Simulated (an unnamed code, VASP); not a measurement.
**HoRh2 in two plane-wave programs**

Wanted: the spread between two codes on one cell, functional and k mesh.

Method: plane waves, with VASP 6.6.1 beside it; single point at PBEsol, in the unnamed code.

In doubt: a part-filled 4f shell, where there is one, can sit in one of many states, so energies may not be the lowest and differences between runs may mislead; derivatives with an open 4f shell can jump between states, which bears on forces and vibrations.

**1. Set-up**

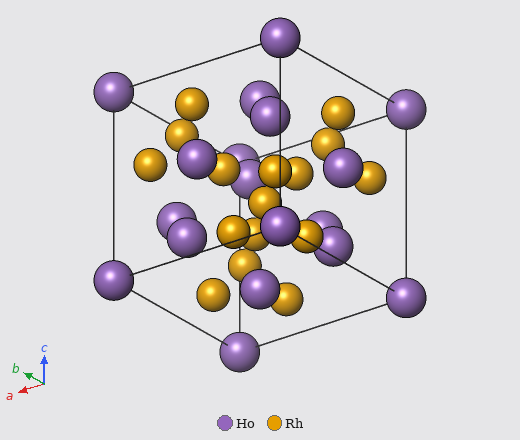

Start, viewed from a free direction; holmium purple, rhodium orange. This picture shows the conventional cell, with its axes. Some periodic images of atoms are drawn too.

**2. The unnamed code: single point, PBEsol**

The unnamed code runs on its default PAW (the set named soft_2) files.

With cell and atoms fixed, the geometry can't cause a difference; cores, projectors, grids and the points listed under the comparison can.

input.yaml

```yaml
crystal:
  lattice:
    - [0.0, 3.7125, 3.7125]
    - [3.7125, 0.0, 3.7125]
    - [3.7125, 3.7125, 0.0]
  atoms:
    - { symbol: Ho, position: [0.75, 0.75, 0.75], spin: 1.62 }
    - { symbol: Ho, position: [0.5, 0.5, 0.5], spin: 1.62 }
    - { symbol: Rh, position: [0.125, 0.625, 0.125] }
    - { symbol: Rh, position: [0.125, 0.125, 0.625] }
    - { symbol: Rh, position: [0.625, 0.125, 0.125] }
    - { symbol: Rh, position: [0.125, 0.125, 0.125] }
hamiltonian:
  xc: pbesol
  pseudopotentials: { kind: paw }
magnetization:
  spin_polarized: true
  initial_magnetization: 3.25
  spin_locking: { lock_magnetization: hard }
kpoints:
  mp_grid: { grid: [6, 6, 6] }
scf:
  occupations: { method: methfessel_paxton, width: 0.05 }
  n_extra_bands: 8
output:
  forces: true
  stress: true
  eigenvalues: true
  write_density: true
  write_potential: true
  elf: true
  volumetric_format: npy
```

Launch:

```bash
$ dft run input.yaml --threads 4 --pin off --max-ram 9216MiB --backend cpu --events-out ev --progress --plain --runs-dir out
```

Numbers of over 12 decimals in the logs are rounded to 6 here.

What it wrote:

```text
Warning: the band count 65 (scf.n_extra_bands) hosts the net moment |M| = 3.2500 μB (N_el = 110) but caps the reachable moment at 2·n_bands − N_el = 20.0000 μB, below the 68 bands that the automatic rule leaves for it — a moment growing past the seed, or the majority channel's smearing tail, pins there with fewer empty majority states than that count leaves; raise or omit scf.n_extra_bands unless the cap is intended
Warning: where an SCF of this run starts from atoms to list the orders of its open shells, Ho (sites 0, 1, from 0) starts with 3.52 μB on its 4f shell, in the place of the 1.62 μB that the deck gives it: an open f shell starts with all that it can hold by Hund's first rule. To start from spheres of the given moment, type scf.initial_density.shell_occupations: []
Warning: output.stress: scf.convergence.dr2_threshold = 1e-7 eV (the SCF's general default) is looser than the 6e-10 eV advised for a printed stress (1e-10 eV for each atom of the cell: 6). What an SCF threshold leaves in a stress goes as its square root, and in the free energy as the threshold itself, and one threshold admits the most on a small cell: [figures from the program's tests cut] Set scf.convergence.dr2_threshold to 6e-10 eV or tighter. The threshold is an SCF's pass mark: one that does not reach it within its budget of iterations ends unconverged, or closes short of it on a stop that the run arms, and scf.convergence.dr2_threshold's page says what that costs each kind of run
scf.n_extra_bands = 8 over 57 filled bands (N_el = 110.0): the run solves 65 bands
Engine: dft, aarch64-unknown-linux-gnu
Pseudopotentials: kind: paw
Pseudopotential: Ho, paw, valence charge 21, recommended cutoff 420 eV (normal), Ho.paw
Pseudopotential: Rh, paw, valence charge 17, recommended cutoff 420 eV (normal), Rh.paw
Functional definition: PBEsol
  exchange = pbesol_x
  correlation = pbesol_c
Crystal: 6 atoms, lattice volume = 102.336 Å³
Basis set: ecut = 420 eV, 1989 PW (Γ), exchange–correlation on 72×72×72 points (8 copies of the dense FFT grid, shifted against one another)
Bands: 65, of which v1, the nominal top of the filled ones, is band 55 counted from 1 (54 counted from 0)
Symmetry: 48 space group operations
Space group: Fd-3m (ITA 227), of the structure as read, at distance tolerance 4.7e-5 Å
Magnetic group: BNS 227.128 (UNI 1630), of the structure as read, at distance tolerance 4.7e-5 Å
k-points: 16 of 216
Non-local potential: Ho, projectors of the file, l = 0: 3, l = 1: 2, l = 2: 2, l = 3: 3
Non-local potential: Rh, projectors of the file, l = 0: 3, l = 1: 2, l = 2: 2, l = 3: 1
PAW form: soft (Blöchl's): semilocal exchange-correlation on the pseudo side does not see the compensation charge
PAW frozen core: Ho, regenerated for the run's functional, and the local potential with it (the file was generated under x = pbe(κ = 0.804, μ = 0.219515), c = pbe(β = 0.066725))
PAW frozen core: Rh, regenerated for the run's functional, and the local potential with it (the file was generated under x = pbe(κ = 0.804, μ = 0.219515), c = pbe(β = 0.066725))
PAW one-centre angular grid: Ho, 590 points (default); XC on 64 Gauss nodes
PAW one-centre angular grid: Rh, 590 points (default); XC on 64 Gauss nodes
Initial density: superposition of atomic densities (chi_scale 0.1, normalization cell, long waves kept (reshape's long-wave potential 0.00 eV rms))
Starting moments: Σ|m| = 3.25 μB on 6 of 6 sites
Initial wavefunctions: pseudopotential atomic-orbital guess
Functional: x = pbesol(κ = 0.804, μ = 0.123457), c = pbesol(β = 0.046)
SCF iter   1: F=—  HF=-47782.498731 eV  |F-HF|=—  |Δ(HF+E_count)|=         —  Δρ=1.31e-1 (↑1.31e-1 ↓8.30e-2)  dr2=7.57e1  dr2_m=1.02e0  M=3.250 μB ∫|m|=9.748 μB  β_m=0.30  ethr=3.10e-3  ⟨swp⟩=4.7  Hψ=8280  notcnv=0
preconditioner: auto → Kerker (q_TF=auto, 2.761 Å⁻¹)  [metal: Δε(μ)=0.003 eV  Ē_g=6.752 eV  σ=0.050 eV  W_gap=0.03  n_scr=26 (ndim 8)  ℏωp=31.6 eV  f_vac=0.000  D(μ)=39.33/eV (n_scr^D=964)]
spin=Collinear: Kerker preconditioning applied to the charge; magnetization (m = ρ↑ − ρ↓) channel mixes plain (no charge-response kernel on spin).
SCF iter   2: F=—  HF=-47775.837458 eV  |F-HF|=—  |Δ(HF+E_count)|=    6.66e0  Δρ=7.63e-2 (↑7.63e-2 ↓3.71e-2)  dr2=2.20e1  dr2_m=6.61e-1  M=3.250 μB ∫|m|=9.968 μB  β_m=0.46  ethr=3.10e-3  ⟨swp⟩=3.6  Hψ=4462  notcnv=0  defer=51
SCF iter   3: F=—  HF=-47772.232993 eV  |F-HF|=—  |Δ(HF+E_count)|=    3.60e0  Δρ=2.23e-2 (↑1.50e-2 ↓2.23e-2)  dr2=6.51e-1  dr2_m=1.31e-1  M=3.250 μB ∫|m|=10.139 μB  β_m=0.63  ethr=3.10e-3  ⟨swp⟩=3.9  Hψ=4630  notcnv=0  defer=66
SCF iter   4: F=—  HF=-47772.712254 eV  |F-HF|=—  |Δ(HF+E_count)|=   4.79e-1  Δρ=1.48e-2 (↑9.34e-3 ↓1.48e-2)  dr2=2.92e-1  dr2_m=2.99e-2  M=3.250 μB ∫|m|=10.247 μB  β_m=0.66  ethr=5.92e-4  ⟨swp⟩=4.1  Hψ=4736  notcnv=0  defer=93
SCF iter   5: F=—  HF=-47773.032861 eV  |F-HF|=—  |Δ(HF+E_count)|=   3.21e-1  Δρ=5.78e-3 (↑1.76e-3 ↓5.78e-3)  dr2=3.99e-2  dr2_m=8.81e-3  M=3.250 μB ∫|m|=10.342 μB  β_m=0.83  ethr=2.66e-4  ⟨swp⟩=3.7  Hψ=4590  notcnv=0  defer=100
[...]
spin=Collinear: Kerker preconditioning applied to the charge; magnetization (m = ρ↑ − ρ↓) channel mixes plain (no charge-response kernel on spin).
[...]
SCF 3 converged in 6 iterations: F = -47773.413611 eV  dr2 = 1.05e-8
[...]
preconditioner: auto → Kerker (q_TF=auto, 2.761 Å⁻¹)  [metal: Δε(μ)=0.006 eV  Ē_g=6.850 eV  σ=0.050 eV  W_gap=0.10  n_scr=26 (ndim 8)  ℏωp=31.6 eV  f_vac=0.000  D(μ)=24.40/eV (n_scr^D=530)]
spin=Collinear: Kerker preconditioning applied to the charge; magnetization (m = ρ↑ − ρ↓) channel mixes plain (no charge-response kernel on spin).
[...]
SCF iter   9: F=—  HF=-47773.142584 eV  |F-HF|=—  |Δ(HF+E_count)|=   3.98e-5  S|Δr|=    0.00e0  Δρ=1.50e-4 (↑1.50e-4 ↓1.29e-4)  dr2=3.78e-5  dr2_m=3.55e-6  M=3.250 μB ∫|m|=10.487 μB  β_m=0.63  ethr=4.94e-7  ⟨swp⟩=1.6  Hψ=2429  notcnv=0  defer=100
SCF iter  10: F=—  HF=-47773.142612 eV  |F-HF|=—  |Δ(HF+E_count)|=   2.79e-5  S|Δr|=    0.00e0  Δρ=1.71e-4 (↑3.05e-5 ↓1.71e-4)  dr2=1.75e-5  dr2_m=8.50e-6  M=3.250 μB ∫|m|=10.492 μB  β_m=0.77  ethr=3.43e-8  ⟨swp⟩=2.0  Hψ=3979  notcnv=0  defer=100
SCF iter  11: F=—  HF=-47773.142630 eV  |F-HF|=—  |Δ(HF+E_count)|=   1.80e-5  S|Δr|=    0.00e0  Δρ=3.45e-5 (↑2.05e-5 ↓3.45e-5)  dr2=2.15e-6  dr2_m=1.51e-7  M=3.250 μB ∫|m|=10.490 μB  β_m=0.88  ethr=1.59e-8  ⟨swp⟩=2.0  Hψ=2887  notcnv=0  defer=100
SCF iter  12: F=—  HF=-47773.142632 eV  |F-HF|=—  |Δ(HF+E_count)|=   2.21e-6  S|Δr|=    0.00e0  Δρ=7.53e-6 (↑7.33e-6 ↓7.53e-6)  dr2=1.85e-7  dr2_m=4.39e-9  M=3.250 μB ∫|m|=10.491 μB  β_m=0.83  ethr=1.95e-9  ⟨swp⟩=2.1  Hψ=4062  notcnv=0  defer=100
SCF iter  13: F=—  HF=-47773.142632 eV  |F-HF|=—  |Δ(HF+E_count)|=   1.20e-8  S|Δr|=    0.00e0  Δρ=1.56e-5 (↑2.18e-6 ↓1.56e-5)  dr2=3.21e-7  dr2_m=4.60e-8  M=3.250 μB ∫|m|=10.492 μB  β_m=0.83  ethr=9.09e-11  ⟨swp⟩=13.8  Hψ=19095  notcnv=0
SCF iter  14: F=—  HF=-47773.142632 eV  |F-HF|=—  |Δ(HF+E_count)|=   9.35e-9  S|Δr|=    0.00e0  Δρ=9.45e-6 (↑1.58e-6 ↓9.45e-6)  dr2=1.42e-7  dr2_m=1.63e-8  M=3.250 μB ∫|m|=10.492 μB  β_m=0.92  ethr=1.68e-10  ⟨swp⟩=1.1  Hψ=2241  notcnv=0
SCF iter  15: F=-47773.142632 eV  HF=-47773.142632 eV  |F-HF|=1.20e-9  |Δ(HF+E_count)|=   4.97e-9  S|Δr|=    0.00e0  Δρ=1.26e-6 (↑4.67e-7 ↓1.26e-6)  dr2=1.62e-9  dr2_m=3.41e-10  M=3.250 μB ∫|m|=10.491 μB  ethr=9.09e-11  ⟨swp⟩=7.8  Hψ=14656  notcnv=0
SCF 4 converged in 15 iterations: F = -47773.142632 eV  dr2 = 1.62e-9
  greatest PAW one-centre occupation: 1.000 electrons in one spin orbital (limit 2), on the Rh atom at site 5 (counted from 0), in its partial waves of l = 0
iter 1 solved again at ethr=6.99e-9 eV; its pass at ethr=3.10e-3 eV (dr2=7.68e-6 eV) is discarded
SCF iter   1: F=—  HF=-47773.413611 eV  |F-HF|=—  |Δ(HF+E_count)|=         —  Δρ=1.93e-6 (↑1.78e-6 ↓1.93e-6)  dr2=1.12e-8  dr2_m=1.64e-10  M=3.250 μB ∫|m|=10.527 μB  β_m=0.30  ethr=6.99e-9  ⟨swp⟩=4.6  Hψ=18529  notcnv=0
preconditioner: auto → Kerker (q_TF=auto, 2.761 Å⁻¹)  [metal: Δε(μ)=0.008 eV  Ē_g=6.808 eV  σ=0.100 eV  W_gap=0.02  n_scr=26 (ndim 8)  ℏωp=31.6 eV  f_vac=0.000  D(μ)=13.65/eV (n_scr^D=180)]
spin=Collinear: Kerker preconditioning applied to the charge; magnetization (m = ρ↑ − ρ↓) channel mixes plain (no charge-response kernel on spin).
SCF iter   2: F=-47773.413611 eV  HF=-47773.413611 eV  |F-HF|=4.19e-9  |Δ(HF+E_count)|=   1.20e-7  Δρ=1.26e-6 (↑9.65e-7 ↓1.26e-6)  dr2=4.52e-9  dr2_m=1.19e-10  M=3.250 μB ∫|m|=10.527 μB  ethr=1.02e-11  ⟨swp⟩=4.7  Hψ=7851  notcnv=0
SCF 5 converged in 2 iterations: F = -47773.413611 eV  dr2 = 4.52e-9
this state was not tested for a lower state beside it, because cold or Methfessel-Paxton smearing, or corrected tetrahedra, fill the levels in a way that the test cannot read (fill_not_monotonic; see scf.lower_state_search)
SCF converged after 15 iterations
Magnetization: 3.2500 μB (56.6250 up, 53.3750 down)
Absolute magnetization: 10.4811 μB (∫|ρ↑−ρ↓|, with the PAW one-centre terms)
Spin contamination: 3.5502 ħ² per cell (⟨S²⟩ above its minimum at these occupations)
Per-site moments (μB) at R_I (Å): [(3.423983, 1.269775), (3.423983, 1.269775), (-0.797829, 1.082868), (-0.797829, 1.082868), (-0.797829, 1.082868), (-0.797829, 1.082868)]
Free energy (F): -47773.142632 eV
Harris-Foulkes:  -47773.142632 eV  (|F-HF|=1.20e-9)
Internal energy: -47773.143507 eV  (E = F + TS)
E sigma→0 (E₀):  -47773.142851 eV
Entropy (-TS):   0.000875 eV (0.146 meV/atom)
Fermi energy:    19.437064 (↑ 18.844954, ↓ 20.029174) eV
--- Per-component energies (eV) ---
  E_band       = -180.473749
  E_kinetic    = 3043.310156
  E_local      = -13226.958775  (includes V_loc(G=0)·N_el)
  E_nonlocal   = 2696.671107
  E_hartree    = 5194.752814
  E_xc         = -1271.917910
  E_vxc        = -1561.500945  (∫ρ·V_xc dr)
  E_paw        = -27887.904619  (= ΣΔE_a)
  E_vpaw       = -1521.499250  (= ΣTr[D̂ρ^β])
  E_aug_tail   = 0.003341  (compensation charges beyond the density's cutoff)
  E_ewald      = -16323.986603
  E_core_change = 2.886980  (= ΣΔE_core)
  E_smearing   = 0.000875  (= −TS)
  E_closure    = 0.000000  (closes the sum)
  Σ components = -47773.142632   (vs F -47773.142632, Δ=0.00e0)
--- Forces (eV/Å), atoms counted from 1 ---
  atom   1  Ho     0.00000000     0.00000000     0.00000000
  atom   2  Ho     0.00000000     0.00000000    -0.00000000
  atom   3  Rh     0.00000000    -0.00000000     0.00000000
  atom   4  Rh     0.00000000    -0.00000000    -0.00000000
  atom   5  Rh     0.00000000    -0.00000000     0.00000000
  atom   6  Rh     0.00000000    -0.00000000    -0.00000000
  max |Σ_I F_I| component: 1.16e-18 eV/Å
--- Stress (GPa, compression-positive) ---
        4.009297       0.000000       0.000000
        0.000000       4.009297       0.000000
        0.000000       0.000000       4.009297
  P = ⅓ Tr σ = 4.0093 GPa (40.093 kbar)
--- Band table (eV; the first three rows and the last of 36) ---
  k-point 0 ↑: bands = [... 51 lower, 18.9134, 18.9134, 18.9134, 18.9395, 18.9395, 19.5066, 19.5066, 20.4136, ... 6 higher]
  k-point 1 ↑: bands = [... 51 lower, 18.5982, 18.5982, 18.9056, 18.9330, 18.9330, 19.6430, 19.6430, 19.9277, ... 6 higher]
  k-point 2 ↑: bands = [... 51 lower, 17.9997, 18.0152, 18.4039, 18.8938, 18.9141, 18.9141, 19.2750, 19.2750, ... 6 higher]
  k-point 17 ↓: bands = [... 51 lower, 19.9173, 19.9936, 19.9936, 20.3401, 20.3401, 20.7699, 20.7699, 20.8050, ... 6 higher]
```

Wall time 52 s (4 threads of Arm Neoverse V2, shared host); peak memory 1.2 GiB.

The run ends at a pressure of 4.01 GPa.

(Part 1 of 2 ends here.)

[Lines on the potential files, build, host, timing and source positions are cut from VASP's logs without a mark.]

[Logs are printed without paths, hosts, clocks, repeated set-up lines and the standing remarks that a program may print on its own settings, such as how far it seeks lower states.]

[Hosts, paths, dates, database ids (printed as entryN), source tags and the programs' standing remarks are cut or masked in the printed files.]
